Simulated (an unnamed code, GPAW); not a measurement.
# ZrBr (model structure) sheet: optical absorption, part 2 of 2

Aim: how much light one layer of ZrBr (model structure) absorbs, and at which energies. The structure is a model built here, which may or may not match a known phase. The cell is first relaxed with the unnamed code.

GPAW 26.7.0; DFT, LDA, plane-wave PAW (GPAW data sets), scalar-relativistic, RPA, optical limit.

So far: The starting structure; Relaxation.

### 3. Ground state

First the ground state: is it a metal or has it a gap?

This step: DFT, LDA, plane-wave PAW (GPAW data sets), scalar-relativistic, ground state (GPAW 26.7.0).

The cell differs from the one that the last finished run ended in (c 38.384 → 22.889 Å).

gs.py

```python
from ase import Atoms
from ase.dft.bandgap import bandgap
from gpaw import GPAW, PW, FermiDirac

atoms = Atoms(['Zr', 'Zr', 'Br', 'Br'],
              cell=[[3.443270705410, 0.000000000000, 0.000000000000],
                    [1.721635352705, 2.981959902992, 0.000000000000],
                    [0.000000000000, 0.000000000000, 22.888944000000]],
              scaled_positions=[[0.333333333333, 0.333333333333, 0.550743178300],
                                [0.666666666667, 0.666666666667, 0.449256821700],
                                [0.000000000000, 1.000000000000, 0.368143810500],
                                [1.000000000000, 0.000000000000, 0.631856189500]],
              pbc=[True, True, False])
atoms.calc = GPAW(mode=PW(400), xc='LDA', kpts={'size': (8, 8, 1), 'gamma': True},
                  occupations=FermiDirac(0.05), maxiter=150, txt='gs.txt')
print('energy (eV)', atoms.get_potential_energy())
print('Fermi level (eV)', atoms.calc.get_fermi_level())
print('valence electrons', atoms.calc.get_number_of_electrons())
print('gap (eV)', bandgap(atoms.calc, output=None)[0])
print('direct gap (eV)', bandgap(atoms.calc, direct=True, output=None)[0])
atoms.calc.write('gs.gpw')
```

On the command line:

```console
$ OMP_NUM_THREADS=1 python gs.py
```

Numbers of over 12 decimals in the logs are rounded to 6 here.

The log of the run:

```text
__  _  _
 | _ |_)|_||  |
 |__||  | ||/\| - 26.7.0

Versions:
  Python: 3.12.14
  ASE:    3.29.0
  Numpy:  2.5.5
  Scipy:  1.18.1
  Libxc:  7.0.0

Input parameters:
  mode=PW(ecut=400.0),
  kpts=MonkhorstPack(size=(8, 8, 1), gamma=True),
  maxiter=150,
  occupations=Occupations(name='fermi-dirac', width=0.05, fixmagmom=False),
  xc=XC(name='LDA')

Diagonalizing LCAO Hamiltonian
Converting LCAO to pw mode

           Br

        Zr

            Zr

         Br

Atoms  # Å, Bohr magnetons
|   | symbol |        x |        y |         z |    initial magnetic moments |
| 0 |     Zr | 1.721635 | 0.993987 | 12.605930 | ( 0.0000,  0.0000,  0.0000) |
| 1 |     Zr | 3.443271 | 1.987973 | 10.283014 | ( 0.0000,  0.0000,  0.0000) |
| 2 |     Br | 1.721635 | 2.981960 |  8.426423 | ( 0.0000,  0.0000,  0.0000) |
| 3 |     Br | 3.443271 | 0.000000 | 14.462521 | ( 0.0000,  0.0000,  0.0000) |

Unit cell  # Å
| periodic |        x |        y |         z |   lengths |    angles |
|      yes | 3.443271 | 0.000000 |  0.000000 |  3.443271 | 90.000000 |
|      yes | 1.721635 | 2.981960 |  0.000000 |  3.443271 | 90.000000 |
|       no | 0.000000 | 0.000000 | 22.888944 | 22.888944 | 60.000000 |

Number of symmetries: 12
Symmetry operations  # r_c * U_cc + t_c -> r_c
|    | kind |            matrix            |
|  0 |  C2  |  1, 0, 0,  1,-1, 0,  0, 0,-1 |
|  1 |  E   |  1, 0, 0,  0, 1, 0,  0, 0, 1 |
|  2 |  S6  |  1,-1, 0,  1, 0, 0,  0, 0,-1 |
|  3 |  σ   |  1,-1, 0,  0,-1, 0,  0, 0, 1 |
|  4 |  σ   |  0, 1, 0,  1, 0, 0,  0, 0, 1 |
|  5 |  S6  |  0, 1, 0, -1, 1, 0,  0, 0,-1 |
|  6 |  C3  |  0,-1, 0,  1,-1, 0,  0, 0, 1 |
|  7 |  C2  |  0,-1, 0, -1, 0, 0,  0, 0,-1 |
|  8 |  C2  | -1, 1, 0,  0, 1, 0,  0, 0,-1 |
|  9 |  C3  | -1, 1, 0, -1, 0, 0,  0, 0, 1 |
| 10 |  i   | -1, 0, 0,  0,-1, 0,  0, 0,-1 |
| 11 |  σ   | -1, 0, 0, -1, 1, 0,  0, 0, 1 |

BZ-sampling:
  Number of BZ points: 64
  Number of IBZ points: 10

  Monkhorst-Pack size: [8, 8, 1]
  Monkhorst-Pack shift: [0.0625, 0.0625, 0.0]

K-points  # in reciprocal-cell coordinates
|   |                                coordinates |     weight |
| 0 | (  0.00000000,   0.00000000,   0.00000000) | 0.01562500 |
| 1 | (  0.12500000,   0.12500000,   0.00000000) | 0.09375000 |
| 2 | (  0.25000000,   0.12500000,   0.00000000) | 0.09375000 |
| 3 | (  0.25000000,   0.25000000,   0.00000000) | 0.09375000 |
| 4 | (  0.37500000,  -0.25000000,   0.00000000) | 0.09375000 |
| 5 | (  0.37500000,   0.25000000,   0.00000000) | 0.18750000 |
| 6 | (  0.37500000,   0.37500000,   0.00000000) | 0.09375000 |
| 7 | (  0.50000000,   0.25000000,   0.00000000) | 0.09375000 |
| 8 | (  0.50000000,   0.37500000,   0.00000000) | 0.18750000 |
| 9 | (  0.50000000,   0.50000000,   0.00000000) | 0.04687500 |

Plane wave coefficients: 4335
Cutoff: 400.0 eV

Spin-components: 1 (collinear spins)
Bands:           27
Projectors:      22
Spin-degeneracy: 2
Datatype:        complex128

Parallelization:
  kpt:    1
  domain: 1
  band:   1

Density:
  Valence electrons: 38.0
  Components: 1
  Grid points: [ 16  16 108]
  Charge: 0.0  # |e|

Potential:
  Grid points: [ 16  16 108]

species:
  Zr:
    name:    Zirconium
    id:
    Z:       40.0
    valence: 12
    core:    28
    charge:  0.0  # [|e|]
    compensation charges:
      type: gauss
      rc: 0.40  # [Å]
      lmax: 2
    cutoffs:
      filter: 2.39  # [Å]
      core: 1.59  # [Å]
    projectors
    | kind |    occ | energy [eV] | rcut [Å] |
    |   4s |  2.000 |     -54.491 |    1.323 |
    |   5s |  2.000 |      -4.587 |    1.323 |
    |   4p |  6.000 |     -32.510 |    1.334 |
    |   5p |  0.000 |      -1.548 |    1.334 |
    |   4d |  2.000 |      -3.736 |    1.244 |
    |    d |        |      23.475 |    1.244 |

    Using partial waves for Zr as LCAO basis

  Br:
    name:    Bromine
    id:
    Z:       35.0
    valence: 7
    core:    28
    charge:  0.0  # [|e|]
    compensation charges:
      type: gauss
      rc: 0.35  # [Å]
      lmax: 2
    cutoffs:
      filter: 1.98  # [Å]
      core: 2.38  # [Å]
    projectors
    | kind |    occ | energy [eV] | rcut [Å] |
    |   4s |  2.000 |     -20.306 |    1.111 |
    |   4p |  5.000 |      -8.003 |    1.111 |
    |    s |        |       6.906 |    1.111 |
    |    p |        |      19.208 |    1.111 |
    |    d |        |       0.000 |    1.111 |

    Using partial waves for Br as LCAO basis

Reference energy: -337198.214168  # eV

eigensolver:
  PPCG
  Converge bands: occupied
  niter=2

density mixing:
  MSR1-Mixer
  Pratt-step length: 0.05
  Maximum mixing coefficient: 0.75
  Old densities: 10
  SVD Regularization: 0.005
  Good broyden scale: 1.0
  Trust region scale: 1.0
  Backstep threshold: 4.0
  History deletion threshold: 6.0
  Fourier metric: weight=20.0, sigma=0.015

occupation numbers:
  Fermi-Dirac:
    width: 0.0500  # eV

poisson solver:
  ecut: 3200.0  # eV

xc functional:
  name: None

convergence criteria:
- Maximum [total energy] change in last 3 cyles: 0.0005 eV / valence electron
- Maximum integral of absolute [dens]ity change: 0.0001 electrons / valence electron
- Maximum integral of absolute [eigenst]ate change: 4e-08 eV^2 / valence electron
maximum number of iterations: 150

SCF iterations
|iter     |      energy | eigst |  dens |
|iter:   1||  -26.346645 | -0.16 |       |
|iter:   2||  -25.593810 | -1.36 | -1.16 |
|iter:   3||  -24.766842 | -1.23 | -1.25 |
|iter:   4||  -24.681426 | -1.81 | -1.57 |
|iter:   5||  -24.679955 | -3.09 | -1.99 |
|iter:   6||  -24.679727c| -3.84 | -2.41 |
|iter:   7||  -24.679719c| -4.93 | -3.10 |
|iter:   8||  -24.679717c| -5.94 | -3.73 |
|iter:   9||  -24.679717c| -6.81 | -4.28c|
|iter:  10||  -24.679717c| -7.56c| -4.96c|

Converged in 10 steps
Energy contributions relative to reference atoms: (reference = -337198.214168)

Energy contributions:
  Kinetic:          24.732989
  Coulomb:         -24.946274
  Zero:              0.392226
  External:          0.000000
  Xc:              -24.855914
  Entropy:          -0.005487
  Spinorbit:         0.000000
  ----------------------------
  Free energy:     -24.682460
  Extrapolated:    -24.679717

dipole moment: (-40.997271, -23.669785, -0.000030)  # |e|*Ang

Fermi level: 0.863
Eigenvalues  # (at kpt = [0.000, 0.000, 0.000])
| band index |      eig [eV] | occ [0-2] |
|          0 |       -48.419 |     2.000 |
|        ... |               |           |
|         10 |        -5.723 |     2.000 |
|         11 |        -5.322 |     2.000 |
|         12 |        -2.685 |     2.000 |
|         13 |        -2.685 |     2.000 |
|         14 |        -2.566 |     2.000 |
|         15 |        -2.566 |     2.000 |
|         16 |        -1.470 |     2.000 |
|         17 |        -1.000 |     2.000 |
|         18 |         1.091 |     0.021 |
|         19 |         1.091 |     0.021 |
|         20 |         1.528 |     0.000 |
|         21 |         1.779 |     0.000 |
|         22 |         1.779 |     0.000 |
|         23 |         2.620 |     0.000 |
|         24 |         2.620 |     0.000 |
|         25 |         4.207 |     0.000 |
|         26 |         4.207 |     0.000 |

No gap
No difference between direct/indirect transitions
vacuum-level: 4.635  # V

--- standard output ---
energy (eV) -24.679717
Fermi level (eV) 0.863330
valence electrons 38.0
gap (eV) 0.0
direct gap (eV) 0.0
```

Numbers from this step:

* energy: -24.68 eV
* Fermi energy: 0.8633 eV
* electrons: 38

There are states at the Fermi level within the smearing, so the occupations stay smeared and the carriers get a Drude term.

### 4. Bands for the response

At the fixed density, many empty bands are solved on the mesh of the response, since the spectrum sums over them.

This step: DFT, LDA, plane-wave PAW (GPAW data sets), scalar-relativistic, bands at fixed density (GPAW 26.7.0).

nscf.py

```python
from ase.dft.bandgap import bandgap
from gpaw import GPAW, FermiDirac

calc = GPAW('gs.gpw').fixed_density(kpts={'size': (30, 30, 1), 'gamma': True}, nbands=68, convergence={'bands': 62},
                                    occupations=FermiDirac(0.05), txt='nscf.txt')
print('gap (eV)', bandgap(calc, output=None)[0])
print('direct gap (eV)', bandgap(calc, direct=True, output=None)[0])
print('top band over the Fermi level (eV)', min(calc.get_eigenvalues(kpt=k)[61] for k in range(len(calc.get_ibz_k_points()))) - calc.get_fermi_level())
calc.write('full.gpw', mode='all')
```

On the command line:

```console
$ OMP_NUM_THREADS=1 python nscf.py
```

The log of the run:

```text
Diagonalizing LCAO Hamiltonian
Converting LCAO to pw mode
convergence criteria:
- Maximum integral of absolute [eigenst]ate change: 4e-08 eV^2 / valence electron
maximum number of iterations: 150

SCF iterations
|iter     |      energy | eigst |  dens |
|iter:   1||             | +3.16 |       |
|iter:   2||             | +2.03 |       |
|iter:   3||             | +1.10 |       |
|iter:   4||             | +0.13 |       |
|iter:   5||             | -0.59 |       |
|iter:   6||             | -1.19 |       |
|iter:   7||             | -1.75 |       |
|iter:   8||             | -2.34 |       |
|iter:   9||             | -2.94 |       |
|iter:  10||             | -3.50 |       |
|iter:  11||             | -4.04 |       |
|iter:  12||             | -4.51 |       |
|iter:  13||             | -4.95 |       |
|iter:  14||             | -5.36 |       |
|iter:  15||             | -5.75 |       |
|iter:  16||             | -6.14 |       |
|iter:  17||             | -6.48 |       |
|iter:  18||             | -6.70 |       |
|iter:  19||             | -6.92 |       |
|iter:  20||             | -7.16 |       |
|iter:  21||             | -7.38 |       |
|iter:  22||             | -7.59c|       |
SCF steps: 22
  __  _  _
 | _ |_)|_||  |
 |__||  | ||/\| - 26.7.0

Versions:
  Python: 3.12.14
  ASE:    3.29.0
  Numpy:  2.5.5
  Scipy:  1.18.1
  Libxc:  7.0.0

Input parameters:
  mode=PW(ecut=400.0),
  convergence={'bands': 62},
  gpts=array([ 16,  16, 108]),
  kpts=MonkhorstPack(size=(30, 30, 1), gamma=True),
  maxiter=150,
  nbands=68,
  occupations=Occupations(name='fermi-dirac', width=0.05, fixmagmom=False),
  parallel={},
  xc=XC(name='LDA')

--- standard output ---
gap (eV) 0.0
direct gap (eV) 0.0
top band over the Fermi level (eV) 16.147467
```

### 5. Dielectric function, RPA

Transitions between filled and empty bands, summed over the zone, give the optical response, so mesh, band count and broadening shape it.

The induced potential is part of this response.

This step: DFT, LDA, plane-wave PAW (GPAW data sets), scalar-relativistic, RPA, optical limit (GPAW 26.7.0).

df.py

```python
from gpaw.response.df import DielectricFunction

df = DielectricFunction('full.gpw', frequencies={'type': 'nonlinear', 'domega0': 0.03, 'omega2': 8},
                        ecut=50,
                        eta=0.2,
                        nbands=62,
                        truncation='2D',
                        rate=0.03,
                        txt='df.txt')
for direction in ['x', 'z']:
    df.get_polarizability(xc='RPA', direction=direction, filename=f'df_{direction}.csv')
```

On the command line:

```console
$ OMP_NUM_THREADS=1 python df.py
```

The log of the run:

```text
Using integrator: PointIntegrator
NonLinearFrequencyDescriptor(from 0.000 to 69.002 eV, 504 points)
Nonperiodic BCs:  [False False  True]
Using integrator: PointIntegrator
NonLinearFrequencyDescriptor(from 0.000 to 69.002 eV, 504 points)
Nonperiodic BCs:  [False False  True]
Using integrator: PointIntegrator

Calculating chi0 body with:
    Ground state adapter containing:
    Number of spins: 1
    Number of kpoints: 900
    Number of irreducible kpoints: 91
    Number of completely occupied states: 18
    Number of partially occupied states: 21

    Linear response parametrization:
    q_c: [0.0, 0.0, 0.0]
    Number of frequency points: 504
    Planewave cutoff: 50.0
    Number of bands: 62
    Number of planewaves: 153
    Broadening (eta): 0.2

Integrating chi0 body.

Symmetries of q_c:
    Direct symmetries (Uq -> q): 12
    Indirect symmetries (TUq -> q): 0
In total 12 allowed symmetries.

91 groups of equivalent kpoints. 89.888889% reduction.

Integral kind: spectral function

Calculating chi0 optical extensions with:
    Ground state adapter containing:
    Number of spins: 1
    Number of kpoints: 900
    Number of irreducible kpoints: 91
    Number of completely occupied states: 18
    Number of partially occupied states: 21

    Linear response parametrization:
    Number of frequency points: 504
    Planewave cutoff: 50.0
    Number of bands: 62
    Number of planewaves: 153
    Broadening (eta): 0.2
Integrating chi0 head and wings.

Symmetries of q_c:
    Direct symmetries (Uq -> q): 12
    Indirect symmetries (TUq -> q): 0
In total 12 allowed symmetries.

91 groups of equivalent kpoints. 89.888889% reduction.

Integral kind: spectral function wings

Calculating drude chi0 with:
    Number of frequency points:504
    Plasma frequency decay rate: 0.03 eV

    Ground state adapter containing:
    Number of spins: 1
    Number of kpoints: 900
    Number of irreducible kpoints: 91
    Number of completely occupied states: 18
    Number of partially occupied states: 21

Symmetries of q_c:
    Direct symmetries (Uq -> q): 12
    Indirect symmetries (TUq -> q): 0
In total 12 allowed symmetries.

91 groups of equivalent kpoints. 89.888889% reduction.

Integral kind: intraband
Plasma frequency:
[[0.77+0.j 0.  +0.j 0.  +0.j]
 [0.  +0.j 0.77+0.j 0.  -0.j]
 [0.  +0.j 0.  +0.j 0.  +0.j]]
```

Read-outs, printed or worked out from the files:

```
strongest absorbance peak : 2.952 eV
peak absorbance           : 15.32 %
```

Some rows of df_x.csv (energy; Re and Im without local fields; Re and Im with them):

```text
0.000000, 1228.204103, 0.000000, 1227.511090, 0.000000
0.460735, 6.721058, 6.851188, 6.140728, 6.657935
0.943989, 7.141899, 5.536884, 6.650210, 5.361085
1.451455, 6.566423, 5.561275, 5.971752, 5.338513
1.984998, 6.238689, 5.458940, 5.543389, 4.818924
2.546682, 6.492731, 7.466115, 6.539215, 6.449128
3.138794, -0.268218, 7.376639, 0.544376, 8.196703
3.763875, 1.687778, 3.910795, 1.316255, 4.065179
4.424758, 1.979307, 6.111080, 1.883750, 5.919022
5.124608, 0.290966, 5.213172, 0.047816, 5.303770
5.866977, -0.086000, 3.737989, -0.451313, 3.677284
6.655862, -0.563121, 3.387125, -0.867695, 3.340187
7.495775, -0.389128, 2.475333, -0.718477, 2.242670
8.391833, 0.022969, 2.616342, -0.342642, 2.352268
9.349861, -0.297111, 3.115886, -0.437572, 2.514416
10.376517, -0.517733, 2.959043, -0.611350, 2.261794
11.479449, -1.197078, 2.175731, -1.058182, 1.710664
12.667487, -1.185204, 1.791871, -0.901162, 1.302265
13.950874, -1.435147, 1.401302, -0.879233, 1.243693
15.341572, -1.243253, 0.767739, -0.975454, 0.831729
```

The absorbance of the free sheet, E ∥ x has structure finer than the step of the table below, so its rows give means over 1 eV, whole bins alone (the curve runs from 0.305 to 16.1 eV). Peaks (eV: height): 2.9: 15.3, 5.2: 14.7, 10.5: 13.1.

Table of absorbance of the free sheet, E ∥ x by photon energy; means over each step:

```
photon energy (eV)  absorbance of the free sheet, E ∥ x (%)
                 1                                     3.39
                 2                                     6.11
                 3                                     12.6
                 4                                     10.6
                 5                                     14.4
                 6                                     12.8
                 7                                     11.4
                 8                                     10.3
                 9                                     12.0
                10                                     12.6
                11                                     12.4
                12                                     10.5
                13                                     9.71
                14                                     9.99
                15                                     8.53
```

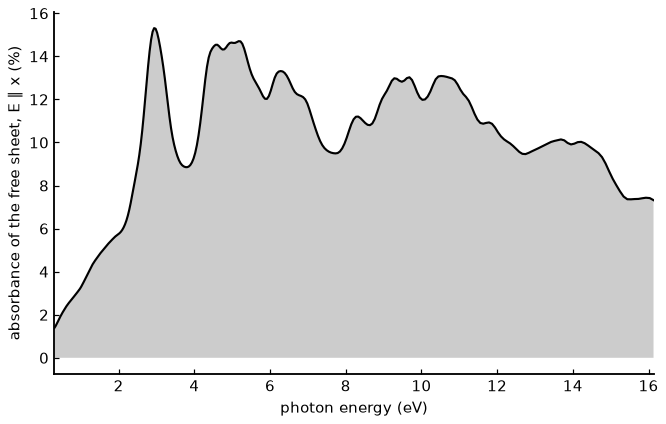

Absorbance of the free sheet, E ∥ x against photon energy.

The Im polarisability per area has structure finer than the step of the table below, so its rows give means over 1 eV, whole bins alone (the curve runs from 0.305 to 16.1 eV). Peaks (eV: height): E ∥ x 2.9: 9.76, 4.5: 5.93.

Im polarisability per area against photon energy; means over each step:

```csv
photon energy (eV),E ∥ x (Å),E ∥ z (Å)
1,5.61,0.00276
2,5.12,0.00564
3,7.67,0.0134
4,4.67,0.0193
5,5.34,0.0385
6,3.86,0.0575
7,2.92,0.0599
8,2.25,0.0717
9,2.39,0.134
10,2.28,0.210
11,2.04,0.228
12,1.54,0.203
13,1.30,0.322
14,1.25,0.410
15,0.984,0.572
```

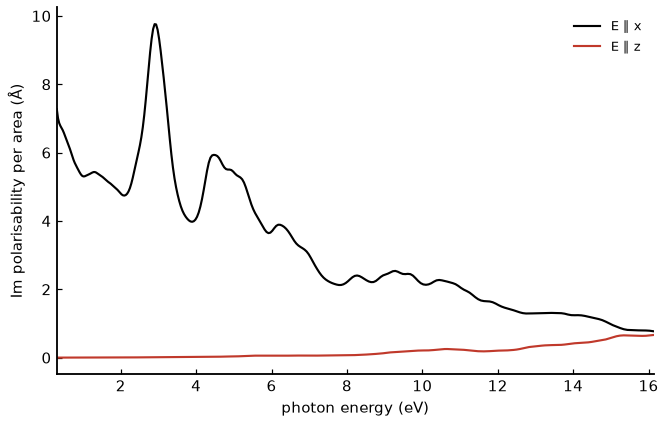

Im polarisability per area against photon energy.

Table of Re polarisability per area by photon energy:

```csv
photon energy (eV),E ∥ x (Å),E ∥ z (Å)
1,6.67,0.585
2,5.56,0.591
3,2.09,0.604
4,2.20,0.615
5,0.288,0.641
6,-0.242,0.642
7,-1.02,0.662
8,-0.199,0.707
9,-0.181,0.773
10,-0.674,0.753
11,-1.00,0.708
12,-1.03,0.795
13,-0.821,0.876
14,-0.878,0.891
15,-1.05,0.944
16,-0.880,0.854
```

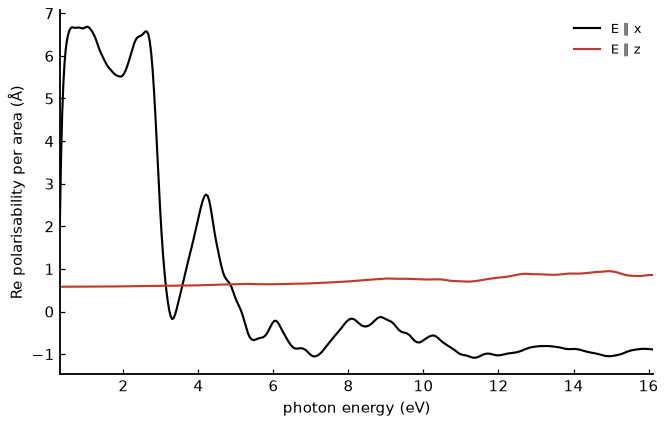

Re polarisability per area against photon energy.

### 6. Results

```
strongest absorbance peak : 2.95 eV
peak absorbance           : 15.3 %
```

In words: At this level (LDA, RPA) the ZrBr sheet is metallic or nearly so and absorbs 6.6 % of green light at normal incidence. In the base run the highest peak of the absorbance, the carriers’ rise at the lowest energies apart, is 15.3 % of normally incident light, at 2.95 eV (E ∥ x, up to 16 eV). The carriers' damping of 0.03 eV is typed, not computed; it shapes the response at the lowest energies. The run has no spin polarisation; magnetic order or correlation, untested here, could change the spectrum. The sum runs over mesh points, so small or evenly spaced maxima can still be ripples of the mesh. The curves end at 16 eV, about where the summed bands run out. GPAW gives the polarisability directly, with the Coulomb interaction cut off across the sheet. In this version of GPAW the matrix elements of the optical limit are incomplete, which can lower ε − 1 by up to a tenth where first-row anions or d states rule, and shift it by more in d metals. GPAW's carrier term has the form −ωp²/(ω + i·rate)², which damps like twice the rate and fails at low energy, so the curves leave the lowest energies out.

[Machine, clock and banner lines and Python warnings are left out of the logs.]

[Logs are printed without paths, hosts, clocks, repeated set-up lines and the standing remarks that a program may print on its own settings, such as how far it seeks lower states.]

[Hosts, paths, dates, database ids (printed as entryN), source tags and the programs' standing remarks are cut or masked in the printed files.]
